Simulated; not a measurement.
## Run report: Si, single-point calculation (part 1 of 2)

- system: Si (slab, 17 atoms in the cell)
- method: DFT PBE+D3(BJ), scalar-relativistic, plane waves, PAW, PAW set soft_1, spin-polarised

The structure derives from an entry of the Crystallography Open Database. Figures and captions count atoms from 1; the log counts them from 0 in places.

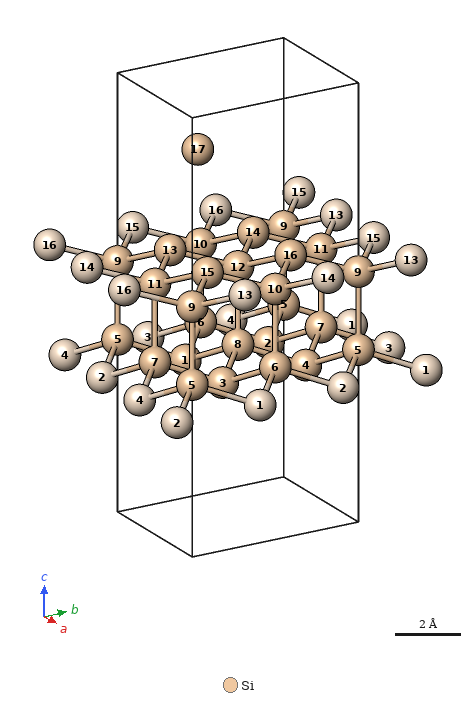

Fig. 1: The input geometry (ball-and-stick view of the cell of the calculation, with the vacuum cut short, seen slightly off an axis; neighbours outside the cell are drawn fainter; atoms are numbered from 1 in the order of the input). An atom can appear more than once, as a periodic image.

### Results in brief

```csv
quantity,value
outcome,converged
electrons treated,68
free energy,−10801.5967 eV
"work function, top face",4.39 eV
"work function, bottom face",4.82 eV
Fermi energy,−1.161 eV
gap on the k-point mesh,0.06 eV
net moment of the cell,2.00 μB
integrated absolute moment,3.70 μB
work function (upper face),4.39 eV
largest force (length of the vector),1.797 eV/Å
hardware,"1 thread of AMD EPYC (Zen 3), 32 GiB of memory available, shared host"
wall time,5.6 min
peak memory,2.1 GiB
```

### Input
```yaml
crystal:
  lattice:
    - [7.6666885204, 0.0, 0.0]
    - [-3.8333442602, 6.6395470215, 0.0]
    - [0.0, 0.0, 20.9083835104]
  atoms:
    - { symbol: Si, position: [0.1666666667, 0.3333333333, 0.1913108203] }
    - { symbol: Si, position: [0.1666666667, 0.8333333333, 0.1913108203] }
    - { symbol: Si, position: [0.6666666667, 0.3333333333, 0.1913108203] }
    - { symbol: Si, position: [0.6666666667, 0.8333333333, 0.1913108203] }
    - { symbol: Si, position: [0.0, 0.0, 0.228734953] }
    - { symbol: Si, position: [0.0, 0.5, 0.228734953] }
    - { symbol: Si, position: [0.5, 0.0, 0.228734953] }
    - { symbol: Si, position: [0.5, 0.5, 0.228734953] }
    - { symbol: Si, position: [0.0, 0.0, 0.3468742273] }
    - { symbol: Si, position: [0.0, 0.5, 0.3468742273] }
    - { symbol: Si, position: [0.5, 0.0, 0.3468742273] }
    - { symbol: Si, position: [0.5, 0.5, 0.3468742273] }
    - { symbol: Si, position: [0.3333333333, 0.1666666667, 0.3782398341] }
    - { symbol: Si, position: [0.3333333333, 0.6666666667, 0.3782398341] }
    - { symbol: Si, position: [0.8333333333, 0.1666666667, 0.3782398341] }
    - { symbol: Si, position: [0.8333333333, 0.6666666667, 0.3782398341] }
    - { symbol: Si, position: [0.3333333333, 0.3333333333, 0.5217229493], spin: 2.0 }
basis:
  ecutwfc: 420
kpoints:
  mp_grid: { grid: [6, 6, 1] }
hamiltonian:
  xc: pbe
  pseudopotentials: { kind: paw, paw: { folder: soft_1 } }
  dispersion: d3bj
scf:
  occupations: { method: gaussian, width: 0.05 }
output:
  forces: true
  eigenvalues: true
  populations: true
magnetization:
  spin_polarized: true
efield:
  axis: 3
  dipole_correction: true
  ramp_width: 0.04
```

Launched with:
```bash
dft run input.yaml --threads 1 --pin off --max-ram 3072MiB --backend cpu --events-out ev --progress --plain --runs-dir out
```

### The program's output
```
Engine: dft, x86_64-unknown-linux-gnu
Pseudopotentials: kind: paw
Pseudopotential: Si, paw, valence charge 4, recommended cutoff 420 eV (normal), [file]
Functional definition: PBE
  parameter kappa = 0.804
  parameter beta = 0.06672455060314922
  exchange = pbe_x(kappa = kappa, mu = beta*pi^2/3)
  correlation = pbe_c(beta = beta)
Crystal: 17 atoms, lattice volume = 1064.307 Å³
Basis set: ecut = 420 eV, 20763 PW (Γ), exchange–correlation on 108×108×288 points (8 copies of the dense FFT grid, shifted against one another)
Bands: 52, of which v1, the nominal top of the filled ones, is band 34 counted from 1 (33 counted from 0)
Symmetry: 1 space group operations
k-points: 20 of 36 (time reversal used)
Non-local potential: Si, projectors of the file, l = 0: 2, l = 1: 2, l = 2: 1
PAW form: soft (Blöchl's): semilocal exchange-correlation on the pseudo side does not see the compensation charge
PAW one-centre angular grid: Si, 110 points (default); XC on 64 Gauss nodes
Initial density: superposition of atomic densities (neutral atoms: chi_scale 0, normalization atom)
Starting moments: Σ|m| = 2 μB on 1 of 17 sites
Initial wavefunctions: pseudopotential atomic-orbital guess
Functional: x = pbe(κ = 0.804, μ = 0.2195149727645171), c = pbe(β = 0.06672455060314922)
SCF iter   1: F=—  HF=-10804.899536 eV  |F-HF|=—  |Δ(HF+E_count)|=         —  Δρ=1.57e-2 (↑1.57e-2 ↓1.19e-2)  dr2=2.56e1  dr2_m=3.25e-1  M=0.439 μB ∫|m|=0.485 μB  β_m=0.30  ethr=3.10e-3  p=-0.000 e·Å  D=-4.23e-8 V/Å  ΔV_dip=0.00 eV  dr2_dipole=6.04e0  V_vac-E_F(+/−)=5.94/5.94 eV  ⟨swp⟩=10.6  Hψ=13469  notcnv=0  defer=63
efield: sawtooth ramp at fractional position 0.8365 (placed from the atoms, in the widest stretch of the axis that holds none; the zero of the levels goes with the place), width 0.0400; the density the first Hamiltonian is built on has a dipole p = -0.000 e·Å; the dipole correction subtracts the counter field D = -4.23e-8 V/Å, which shifts the + side's vacuum level by +0.00 eV against the − side's; the planar-averaged density in the ramp window peaks in size at 1.2e-7 e/Å³
preconditioner: auto → LDOS  [metal: Δε(μ)=0.008 eV  Ē_g=7.350 eV  σ=0.050 eV  W_gap=0.09  n_scr=82 (ndim 8)  ℏωp=9.4 eV  f_vac=0.530  D(μ)=11.22/eV (n_scr^D=50)]
spin=Collinear: LDOS preconditioning applied to the charge; magnetization (m = ρ↑ − ρ↓) channel mixes plain (no charge-response kernel on spin).
SCF iter   2: F=—  HF=-10802.892610 eV  |F-HF|=—  |Δ(HF+E_count)|=    2.01e0  Δρ=1.09e-2 (↑1.09e-2 ↓8.18e-3)  dr2=1.43e1  dr2_m=1.34e-1  M=0.578 μB ∫|m|=0.674 μB  β_m=0.30  ethr=3.10e-3  p=0.139 e·Å  D=2.36e-2 V/Å  ΔV_dip=-0.49 eV  dr2_dipole=3.41e0  V_vac-E_F(+/−)=5.21/5.71 eV  ⟨swp⟩=3.3  Hψ=3422  notcnv=0  defer=338  κ⁻¹=1.0e0(r=1)
SCF iter   3: F=—  HF=-10803.182338 eV  |F-HF|=—  |Δ(HF+E_count)|=   2.90e-1  Δρ=9.44e-3 (↑8.75e-3 ↓9.44e-3)  dr2=3.92e1  dr2_m=1.24e-2  M=1.026 μB ∫|m|=1.284 μB  β_m=0.30  ethr=3.10e-3  p=0.521 e·Å  D=8.86e-2 V/Å  ΔV_dip=-1.85 eV  dr2_dipole=1.77e1  V_vac-E_F(+/−)=3.55/5.41 eV  ⟨swp⟩=4.7  Hψ=5098  notcnv=0  defer=410  κ⁻¹=2.7e-3(r=2)
SCF iter   4: F=—  HF=-10801.921629 eV  |F-HF|=—  |Δ(HF+E_count)|=    1.26e0  Δρ=7.07e-3 (↑7.07e-3 ↓3.01e-3)  dr2=1.02e1  dr2_m=6.89e-2  M=1.960 μB ∫|m|=2.184 μB  β_m=1.00  ethr=3.10e-3  p=0.389 e·Å  D=6.61e-2 V/Å  ΔV_dip=-1.38 eV  dr2_dipole=5.03e0  V_vac-E_F(+/−)=4.01/5.39 eV  ⟨swp⟩=2.6  Hψ=2432  notcnv=0  defer=438  κ⁻¹=3.5e-4(r=3)
SCF iter   5: F=—  HF=-10802.007566 eV  |F-HF|=—  |Δ(HF+E_count)|=   8.59e-2  Δρ=6.09e-3 (↑6.09e-3 ↓2.43e-3)  dr2=7.92e0  dr2_m=4.73e-2  M=2.177 μB ∫|m|=2.628 μB  β_m=1.00  ethr=3.10e-3  p=0.325 e·Å  D=5.52e-2 V/Å  ΔV_dip=-1.16 eV  dr2_dipole=3.62e0  V_vac-E_F(+/−)=4.05/5.21 eV  ⟨swp⟩=1.7  Hψ=1982  notcnv=0  defer=438  κ⁻¹=3.4e-4(r=4)
SCF iter   6: F=—  HF=-10801.703658 eV  |F-HF|=—  |Δ(HF+E_count)|=   3.04e-1  Δρ=3.86e-3 (↑3.86e-3 ↓1.49e-3)  dr2=2.94e0  dr2_m=1.84e-2  M=2.147 μB ∫|m|=2.798 μB  β_m=1.00  ethr=3.10e-3  p=0.196 e·Å  D=3.34e-2 V/Å  ΔV_dip=-0.70 eV  dr2_dipole=1.17e0  V_vac-E_F(+/−)=4.35/5.05 eV  ⟨swp⟩=1.6  Hψ=1911  notcnv=0  defer=432  κ⁻¹=1.4e-4(r=5)
SCF iter   7: F=—  HF=-10801.675881 eV  |F-HF|=—  |Δ(HF+E_count)|=   2.78e-2  Δρ=3.28e-3 (↑3.28e-3 ↓1.45e-3)  dr2=2.31e0  dr2_m=1.10e-2  M=2.138 μB ∫|m|=2.956 μB  β_m=1.00  ethr=3.10e-3  p=0.175 e·Å  D=2.98e-2 V/Å  ΔV_dip=-0.62 eV  dr2_dipole=8.96e-1  V_vac-E_F(+/−)=4.39/5.01 eV  ⟨swp⟩=1.1  Hψ=2214  notcnv=0  defer=428  κ⁻¹=8.0e-6(r=6)
SCF iter   8: F=—  HF=-10801.549473 eV  |F-HF|=—  |Δ(HF+E_count)|=   1.26e-1  Δρ=1.36e-3 (↑1.36e-3 ↓9.48e-4)  dr2=2.28e-1  dr2_m=5.33e-3  M=2.039 μB ∫|m|=2.935 μB  β_m=0.30  ethr=3.10e-3  p=0.111 e·Å  D=1.88e-2 V/Å  ΔV_dip=-0.39 eV  dr2_dipole=7.52e-2  V_vac-E_F(+/−)=4.52/4.91 eV  ⟨swp⟩=1.0  Hψ=1643  notcnv=0  defer=428  κ⁻¹=2.6e-6(r=7)
SCF iter   9: F=—  HF=-10801.551514 eV  |F-HF|=—  |Δ(HF+E_count)|=   2.04e-3  Δρ=1.24e-3 (↑1.24e-3 ↓8.07e-4)  dr2=1.18e-1  dr2_m=5.10e-3  M=2.030 μB ∫|m|=2.955 μB  β_m=1.20  ethr=3.35e-4  p=0.107 e·Å  D=1.81e-2 V/Å  ΔV_dip=-0.38 eV  dr2_dipole=3.22e-2  V_vac-E_F(+/−)=4.51/4.89 eV  ⟨swp⟩=2.6  Hψ=2625  notcnv=0  defer=440
Mixer restart at iter 9: flushing history
spin-set hold released at iteration 9 (site moments contracting): the magnetisation degrees of freedom join the quasi-Newton model from the next iteration; the mixer history was flushed
SCF iter  10: F=—  HF=-10801.572610 eV  |F-HF|=—  |Δ(HF+E_count)|=   2.11e-2  Δρ=1.17e-3 (↑1.17e-3 ↓6.02e-4)  dr2=2.82e-2  dr2_m=4.16e-3  M=2.016 μB ∫|m|=3.102 μB  β_m=0.65  ethr=1.74e-4  p=0.100 e·Å  D=1.70e-2 V/Å  ΔV_dip=-0.36 eV  dr2_dipole=2.14e-4  V_vac-E_F(+/−)=4.51/4.87 eV  ⟨swp⟩=2.4  Hψ=2859  notcnv=0  defer=441
density mixer auto → msr1: a metal under ldos (density of states about μ 0.79 of a free-electron gas's, 82 screened modes)
SCF iter  11: F=—  HF=-10801.578726 eV  |F-HF|=—  |Δ(HF+E_count)|=   6.12e-3  Δρ=7.17e-4 (↑7.17e-4 ↓4.07e-4)  dr2=1.15e-2  dr2_m=2.49e-3  M=2.006 μB ∫|m|=3.161 μB  β_m=0.82  ethr=4.15e-5  p=0.105 e·Å  D=1.79e-2 V/Å  ΔV_dip=-0.37 eV  dr2_dipole=2.50e-3  V_vac-E_F(+/−)=4.46/4.84 eV  ⟨swp⟩=2.0  Hψ=2800  notcnv=0  defer=441
SCF iter  12: F=—  HF=-10801.586804 eV  |F-HF|=—  |Δ(HF+E_count)|=   8.08e-3  Δρ=5.50e-4 (↑5.50e-4 ↓2.50e-4)  dr2=1.47e-2  dr2_m=1.34e-3  M=2.002 μB ∫|m|=3.241 μB  β_m=0.91  ethr=1.68e-5  p=0.110 e·Å  D=1.86e-2 V/Å  ΔV_dip=-0.39 eV  dr2_dipole=5.71e-3  V_vac-E_F(+/−)=4.41/4.80 eV  ⟨swp⟩=2.0  Hψ=2878  notcnv=0  defer=441
SCF iter  13: F=—  HF=-10801.588681 eV  |F-HF|=—  |Δ(HF+E_count)|=   1.88e-3  Δρ=4.13e-4 (↑4.13e-4 ↓2.86e-4)  dr2=6.31e-3  dr2_m=9.59e-4  M=2.001 μB ∫|m|=3.300 μB  β_m=0.96  ethr=1.68e-5  p=0.115 e·Å  D=1.95e-2 V/Å  ΔV_dip=-0.41 eV  dr2_dipole=1.01e-3  V_vac-E_F(+/−)=4.40/4.81 eV  ⟨swp⟩=2.2  Hψ=2642  notcnv=0  defer=441
SCF iter  14: F=—  HF=-10801.592017 eV  |F-HF|=—  |Δ(HF+E_count)|=   3.34e-3  Δρ=3.07e-4 (↑3.07e-4 ↓1.85e-4)  dr2=1.98e-3  dr2_m=5.18e-4  M=2.002 μB ∫|m|=3.420 μB  β_m=0.98  ethr=9.29e-6  p=0.118 e·Å  D=2.01e-2 V/Å  ΔV_dip=-0.42 eV  dr2_dipole=2.57e-4  V_vac-E_F(+/−)=4.39/4.81 eV  ⟨swp⟩=2.1  Hψ=2794  notcnv=0  defer=441
SCF iter  15: F=—  HF=-10801.595908 eV  |F-HF|=—  |Δ(HF+E_count)|=   3.89e-3  Δρ=1.73e-4 (↑1.73e-4 ↓1.11e-4)  dr2=1.55e-3  dr2_m=1.38e-4  M=2.000 μB ∫|m|=3.578 μB  β_m=0.90  ethr=2.91e-6  p=0.121 e·Å  D=2.06e-2 V/Å  ΔV_dip=-0.43 eV  dr2_dipole=3.29e-4  V_vac-E_F(+/−)=4.39/4.82 eV  ⟨swp⟩=3.2  Hψ=4093  notcnv=0  defer=441
SCF iter  16: F=—  HF=-10801.596631 eV  |F-HF|=—  |Δ(HF+E_count)|=   7.23e-4  Δρ=8.52e-5 (↑8.52e-5 ↓4.42e-5)  dr2=8.27e-4  dr2_m=2.27e-5  M=2.000 μB ∫|m|=3.655 μB  β_m=0.86  ethr=2.28e-6  p=0.121 e·Å  D=2.06e-2 V/Å  ΔV_dip=-0.43 eV  dr2_dipole=2.55e-4  V_vac-E_F(+/−)=4.39/4.82 eV  ⟨swp⟩=2.5  Hψ=3189  notcnv=0  defer=442
SCF iter  17: F=—  HF=-10801.596654 eV  |F-HF|=—  |Δ(HF+E_count)|=   2.34e-5  Δρ=5.42e-5 (↑5.42e-5 ↓2.36e-5)  dr2=2.05e-4  dr2_m=9.60e-6  M=2.000 μB ∫|m|=3.674 μB  β_m=0.86  ethr=1.22e-6  p=0.121 e·Å  D=2.05e-2 V/Å  ΔV_dip=-0.43 eV  dr2_dipole=5.91e-5  V_vac-E_F(+/−)=4.39/4.82 eV  ⟨swp⟩=2.0  Hψ=2588  notcnv=0  defer=442
SCF iter  18: F=—  HF=-10801.596656 eV  |F-HF|=—  |Δ(HF+E_count)|=   1.64e-6  Δρ=2.03e-5 (↑2.03e-5 ↓1.87e-5)  dr2=1.76e-5  dr2_m=2.83e-6  M=2.000 μB ∫|m|=3.672 μB  β_m=0.80  ethr=3.02e-7  p=0.120 e·Å  D=2.04e-2 V/Å  ΔV_dip=-0.43 eV  dr2_dipole=2.09e-6  V_vac-E_F(+/−)=4.39/4.82 eV  ⟨swp⟩=2.0  Hψ=2619  notcnv=0  defer=442
SCF iter  19: F=—  HF=-10801.596692 eV  |F-HF|=—  |Δ(HF+E_count)|=   3.60e-5  Δρ=1.25e-5 (↑1.25e-5 ↓1.10e-5)  dr2=4.55e-6  dr2_m=1.15e-6  M=2.000 μB ∫|m|=3.680 μB  β_m=0.82  ethr=2.59e-8  p=0.120 e·Å  D=2.04e-2 V/Å  ΔV_dip=-0.43 eV  dr2_dipole=7.18e-7  V_vac-E_F(+/−)=4.39/4.82 eV  ⟨swp⟩=2.0  Hψ=3170  notcnv=0  defer=442
SCF iter  20: F=—  HF=-10801.596698 eV  |F-HF|=—  |Δ(HF+E_count)|=   6.43e-6  Δρ=6.50e-6 (↑6.50e-6 ↓4.13e-6)  dr2=1.51e-6  dr2_m=2.17e-7  M=2.000 μB ∫|m|=3.688 μB  β_m=0.80  ethr=6.69e-9  p=0.120 e·Å  D=2.04e-2 V/Å  ΔV_dip=-0.43 eV  dr2_dipole=1.94e-7  V_vac-E_F(+/−)=4.39/4.82 eV  ⟨swp⟩=3.4  Hψ=3902  notcnv=0  defer=442
SCF iter  21: F=—  HF=-10801.596699 eV  |F-HF|=—  |Δ(HF+E_count)|=   9.67e-7  Δρ=2.56e-6 (↑2.56e-6 ↓2.22e-6)  dr2=2.68e-7  dr2_m=4.28e-8  M=2.000 μB ∫|m|=3.688 μB  β_m=0.78  ethr=2.23e-9  p=0.120 e·Å  D=2.04e-2 V/Å  ΔV_dip=-0.43 eV  dr2_dipole=4.70e-8  V_vac-E_F(+/−)=4.39/4.82 eV  ⟨swp⟩=2.6  Hψ=2736  notcnv=0  defer=442
SCF iter  22: F=—  HF=-10801.596699 eV  |F-HF|=—  |Δ(HF+E_count)|=   2.17e-7  Δρ=1.37e-6 (↑1.37e-6 ↓1.16e-6)  dr2=7.80e-8  dr2_m=1.25e-8  M=2.000 μB ∫|m|=3.689 μB  β_m=0.88  ethr=1.47e-10  p=0.120 e·Å  D=2.04e-2 V/Å  ΔV_dip=-0.43 eV  dr2_dipole=1.96e-8  V_vac-E_F(+/−)=4.39/4.82 eV  ⟨swp⟩=22.9  Hψ=17953  notcnv=0
SCF iter  23: F=—  HF=-10801.596699 eV  |F-HF|=—  |Δ(HF+E_count)|=   8.39e-8  Δρ=6.30e-7 (↑6.30e-7 ↓4.29e-7)  dr2=1.45e-8  dr2_m=1.95e-9  M=2.000 μB ∫|m|=3.689 μB  β_m=0.83  ethr=1.15e-10  p=0.120 e·Å  D=2.04e-2 V/Å  ΔV_dip=-0.43 eV  dr2_dipole=2.14e-10  V_vac-E_F(+/−)=4.39/4.82 eV  ⟨swp⟩=5.1  Hψ=6328  notcnv=0
SCF iter  24: F=—  HF=-10801.596699 eV  |F-HF|=—  |Δ(HF+E_count)|=   7.37e-9  Δρ=3.48e-7 (↑3.48e-7 ↓3.15e-7)  dr2=4.12e-9  dr2_m=8.37e-10  M=2.000 μB ∫|m|=3.689 μB  β_m=0.82  ethr=2.13e-11  p=0.120 e·Å  D=2.04e-2 V/Å  ΔV_dip=-0.43 eV  dr2_dipole=3.51e-10  V_vac-E_F(+/−)=4.39/4.82 eV  ⟨swp⟩=4.2  Hψ=6012  notcnv=0
SCF iter  25: F=-10801.596699 eV  HF=-10801.596699 eV  |F-HF|=9.39e-10  |Δ(HF+E_count)|=   4.63e-9  Δρ=2.56e-7 (↑2.56e-7 ↓1.70e-7)  dr2=2.57e-9  dr2_m=3.25e-10  M=2.000 μB ∫|m|=3.689 μB  ethr=6.05e-12  p=0.120 e·Å  D=2.04e-2 V/Å  ΔV_dip=-0.43 eV  dr2_dipole=1.50e-10  V_vac-E_F(+/−)=4.39/4.82 eV  ⟨swp⟩=3.1  Hψ=4857  notcnv=0
SCF 1 converged in 25 iterations: F = -10801.596699 eV  dr2 = 2.57e-9
  greatest PAW one-centre occupation: 0.755 electrons in one spin orbital (limit 2), on the Si atom at site 16 (counted from 0), in its partial waves of l = 0
```
